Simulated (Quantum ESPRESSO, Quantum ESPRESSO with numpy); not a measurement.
# LiBr: band edges, effective masses and transport, part 5 of 5

Aim: where do the bands of LiBr have their extrema, how heavy are electrons and holes, and what Seebeck coefficient follows?

Quantum ESPRESSO 7.5; DFT LDA, scalar-relativistic, plane waves, PseudoDojo norm-conserving pseudopotentials.

So far, gap (eV): step 7 (effective masses) 4.64.

## (8) Transport from the interpolated bands

Boltzmann transport with one relaxation time: doping only moves the chemical potential, and τ drops out of the Seebeck and Hall coefficients.

This step: DFT LDA, scalar-relativistic, plane waves, PseudoDojo norm-conserving pseudopotentials (Quantum ESPRESSO with numpy post-processing).

This step gave:

```yaml
hole_density_of_states_mass_at_300_k: 9.09 m_e, all valleys
electron_density_of_states_mass_at_300_k: 0.345 m_e, all valleys; rough where light
gap_used: 4.637 eV
```

Rigid bands, constant relaxation time; rows that the mesh does not resolve are left out; x, y and z agree. Transport, by row, the first 40 of 48 rows:

```
T (K)  doping (cm^-3, + holes)  mu - E_VBM (eV)  S x (uV/K)  sigma/tau x (1/(Ω m s))  kappa_e/tau x (W/(m K s))  S² sigma/tau x (W/(m K² s))  R_H, B along z (cm³/C)  Lorenz number (1e-8 V²/K²)  conductivity mass (m_e)  minority/majority carriers  mean S with tau ~ 1/DOS (uV/K)
  300                 -1.00e21            5.408       -31.5                  5.36e19                    4.12e14                      5.33e10                -0.00571                        2.57                    0.526                    9.70e-92                            20.1
  300                 -3.00e20            5.061       -24.8                  1.94e19                    1.40e14                      1.20e10                 -0.0205                        2.41                    0.436                    2.20e-85                           -10.1
  300                 -1.00e20            4.852       -48.9                  7.28e18                    5.10e13                      1.74e10                 -0.0623                        2.34                    0.387                    2.10e-81                           -26.8
  300                 -3.00e19            4.732       -99.1                  2.34e18                    1.50e13                      2.30e10                  -0.208                        2.14                    0.362                    7.40e-79                           -73.1
  300                 -1.00e19            4.672      -170.2                  7.96e17                    4.73e12                      2.31e10                  -0.625                        1.98                    0.354                    2.20e-77                          -135.8
  300                 -3.00e18            4.629      -263.9                  2.41e17                    1.37e12                      1.68e10                   -2.08                        1.89                    0.351                    3.90e-76                            -224
  300                 -1.00e18            4.597      -355.4                  8.05e16                    4.49e11                      1.02e10                   -6.25                        1.86                     0.35                    4.10e-75                          -313.6
  300                 -1.00e17            4.536      -552.5                  8.06e15                    4.46e10                       2.46e9                   -62.5                        1.84                     0.35                    4.30e-73                          -509.7
  300                  1.00e17           0.2284       938.6                  2.24e15                    1.09e10                       1.98e9                    41.6                        1.62                     1.26                    4.40e-73                           905.3
  300                  1.00e18           0.1689       740.2                  2.24e16                    1.09e11                      1.23e10                    4.16                        1.62                     1.26                    4.40e-75                           706.9
  300                  3.00e18           0.1405       645.6                  6.73e16                    3.27e11                      2.80e10                    1.39                        1.62                     1.26                    4.80e-76                           612.3
  300                  1.00e19           0.1092       541.9                  2.24e17                    1.09e12                      6.58e10                   0.416                        1.62                     1.26                    4.30e-77                           508.9
  300                  3.00e19           0.0805       447.5                  6.71e17                    3.27e12                      1.34e11                   0.138                        1.63                     1.26                    4.70e-78                           414.9
  300                  1.00e20           0.0482       344.7                  2.22e18                    1.09e13                      2.64e11                  0.0413                        1.64                     1.27                    4.10e-79                           313.6
  300                  3.00e20           0.0165       252.7                  6.56e18                    3.32e13                      4.19e11                  0.0136                        1.68                     1.29                    4.00e-80                           225.1
  300                  1.00e21          -0.0265       157.1                  2.10e19                    1.15e14                      5.18e11                 0.00392                        1.83                     1.34                    2.30e-81                           136.4
  600                 -1.00e21             5.39       -57.8                  5.38e19                    8.89e14                      1.80e11                -0.00569                        2.75                    0.524                    8.60e-46                            26.5
  600                 -3.00e20            5.053       -50.4                  1.92e19                    2.73e14                      4.86e10                 -0.0205                        2.37                    0.441                    1.90e-42                             -21
  600                 -1.00e20            4.841       -93.5                  7.14e18                    9.28e13                      6.25e10                 -0.0623                        2.16                    0.395                    3.50e-40                           -58.2
  600                 -3.00e19            4.709      -168.1                  2.26e18                    2.68e13                      6.39e10                  -0.208                        1.98                    0.374                    1.50e-38                          -128.7
  600                 -1.00e19            4.629      -252.4                  7.68e17                    8.69e12                      4.89e10                  -0.625                        1.89                    0.367                    2.10e-37                          -210.3
  600                 -3.00e18            4.559      -352.3                  2.32e17                    2.57e12                      2.88e10                   -2.08                        1.85                    0.365                    2.80e-36                          -308.7
  600                 -1.00e18              4.5      -445.8                  7.74e16                    8.54e11                      1.54e10                   -6.25                        1.84                    0.364                    2.60e-35                          -401.7
  600                 -1.00e17            4.379      -643.8                  7.75e15                    8.52e10                       3.21e9                   -62.5                        1.83                    0.364                    2.70e-33                          -599.3
  600                  1.00e17           0.5011        1020                  2.04e15                    2.05e10                       2.12e9                    38.3                        1.68                     1.38                    2.70e-33                           989.1
  600                  1.00e18            0.382       821.1                  2.04e16                    2.05e11                      1.38e10                    3.83                        1.68                     1.38                    2.70e-35                           790.7
  600                  3.00e18           0.3252       726.5                  6.12e16                    6.16e11                      3.23e10                    1.28                        1.68                     1.38                    3.00e-36                             696
  600                  1.00e19           0.2629       622.8                  2.04e17                    2.05e12                      7.91e10                   0.383                        1.68                     1.38                    2.70e-37                           592.3
  600                  3.00e19           0.2058       528.2                  6.12e17                    6.16e12                      1.71e11                   0.128                        1.68                     1.38                    2.90e-38                           497.8
  600                  1.00e20           0.1426       424.8                  2.04e18                    2.06e13                      3.67e11                  0.0382                        1.69                     1.38                    2.60e-39                           394.6
  600                  3.00e20            0.083       331.1                  6.08e18                    6.22e13                      6.66e11                  0.0127                        1.71                     1.39                    2.70e-40                           301.3
  600                  1.00e21           0.0111       230.9                  2.00e19                    2.12e14                      1.06e12                 0.00373                        1.77                     1.41                    2.00e-41                             202
  900                 -1.00e21            5.364       -82.5                  5.38e19                    1.38e15                      3.67e11                -0.00566                        2.85                    0.523                    2.50e-30                            20.7
  900                 -3.00e20            5.039       -79.9                  1.88e19                    4.25e14                      1.20e11                 -0.0204                         2.5                    0.448                    5.50e-28                           -31.5
  900                 -1.00e20            4.821      -132.2                  6.95e18                    1.33e14                      1.22e11                 -0.0623                        2.13                    0.405                    2.70e-26                           -86.5
  900                 -3.00e19             4.67      -216.8                  2.18e18                    3.85e13                      1.03e11                  -0.208                        1.96                    0.387                    6.40e-25                          -169.3
  900                 -1.00e19            4.567      -305.3                  7.38e17                    1.26e13                      6.88e10                  -0.625                         1.9                    0.382                    7.20e-24                          -256.8
  900                 -3.00e18            4.467      -406.7                  2.23e17                    3.76e12                      3.68e10                   -2.09                        1.87                     0.38                    8.70e-23                          -357.7
  900                 -1.00e18             4.38      -500.8                  7.43e16                    1.25e12                      1.86e10                   -6.26                        1.87                    0.379                    8.10e-22                          -451.6
  900                 -1.00e17            4.201      -698.9                  7.44e15                    1.25e11                       3.63e9                   -62.6                        1.86                    0.379                    8.20e-20                          -649.6
```

Mean of the diagonal. Table of Seebeck coefficient by p-type doping:

```
p-type doping (cm^-3)  300 K (μV/K)  600 K (μV/K)  900 K (μV/K)
               1.0e17           939          1020          1067
               1.0e18           740           821           868
               3.0e18           646           726           774
               1.0e19           542           623           670
               3.0e19           448           528           575
               1.0e20           345           425           472
               3.0e20           253           331           378
               1.0e21           157           231           276
```

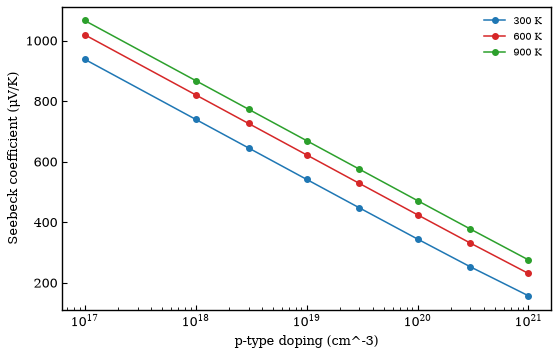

Seebeck coefficient against p-type doping.

Density of states against energy, zero at the valence-band maximum; read off at these points:

```
energy (eV)  density of states (states/eV/cell)
      -1.50                                1.47
      -1.00                                2.89
      -0.50                                2.88
      -0.34                                2.96
       0.00                               0.549
       0.50                                   0
       1.00                                   0
       1.50                                   0
       2.00                                   0
       2.50                                   0
       3.00                                   0
       3.50                                   0
       4.00                                   0
       4.50                                   0
       5.00                              0.0435
       5.50                               0.283
       6.00                               0.595
```

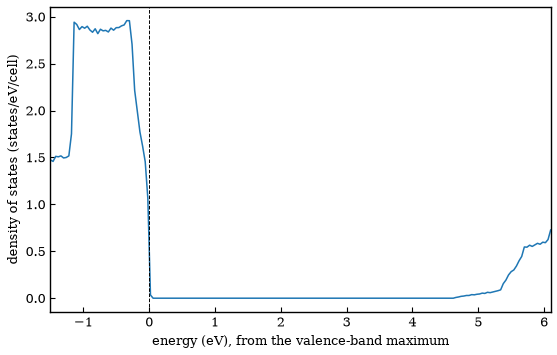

Density of states against energy.

Settings: bands on 20×20×20 points, 1607 star functions (5 a point), sums on 120×120×120; no shift of the gap.

The thermal density-of-states mass of electrons, 0.34 mₑ, agrees with 0.34 mₑ from the curvature and the valley count.

## (9) What came out

```
gap                                                      : 4.637 eV, indirect
valence-band maximum                                     : Γ–K at 0.22
conduction-band minimum                                  : Γ
electron masses (mₑ)                                     : 0.337, 0.337, 0.337
hole masses (mₑ)                                         : 0.464, 1.69, 10.1
hole valleys                                             : 12
Seebeck coefficient at 300 K, n-type 1e19 cm⁻³ (x, y, z) : -170, -170, -170 µV/K
Seebeck coefficient at 300 K, p-type 1e19 cm⁻³ (x, y, z) : 542, 542, 542 µV/K
```

What this shows: LiBr has an indirect gap of 4.64 eV at this level, from Γ–K at 0.22 to Γ, with conductivity masses of 0.34 mₑ (from the curvature) for electrons and 1.1 mₑ for holes. The conduction valley is nearly isotropic. At 1e20 cm⁻³ and 300 K the power factor over τ is larger for holes, by a factor of 15; equal relaxation times are assumed, which favours heavy bands. Between 1e17 and 1e18 cm⁻³ the Seebeck coefficient of holes falls by 198 µV/K, the (k/e) ln 10 = 198 µV/K a decade of a non-degenerate gas. Holes in wide-gap halides tend to trap themselves and hop, and such crystals are hard to dope, so the p-type rows are formal. Semilocal functionals usually give gaps that are too small, and light masses that are too light along with them. Spin–orbit coupling is left out, which can shift and split bands of the heavier elements.

Wall times in the study that this comes from, which may hold more runs than are used here (Quantum ESPRESSO's pw.x, LDA, LiBr, 2 atoms, cutoff 74 Ry), all on 4 MPI ranks of Intel Xeon Platinum 8259CL at 2.50GHz (Skylake/Cascade Lake), shared host:

| run | k-mesh | dense mesh | runs | wall time |
| --- | --- | --- | --- | --- |
| SCF | 6×6×6 | – | 1 | 2.9 s |
| SCF | 8×8×8 | – | 1 | 5 s |
| states at fixed density | 20×20×20 | 20×20×20 | 1 | 35 s |
| bands at fixed density | – | – | 3 | 3.4 to 26 s each |

Each time is that of one step. Some steps read the files of earlier runs, which need not all be listed here.

[Launcher and loader lines and one remark on files are left out of these logs.]

[Logs are printed without paths, hosts, clocks, repeated set-up lines and the standing remarks that a program may print on its own settings, such as how far it seeks lower states.]

[Hosts, paths, dates, database ids (printed as entryN), source tags and the programs' standing remarks are cut or masked in the printed files.]
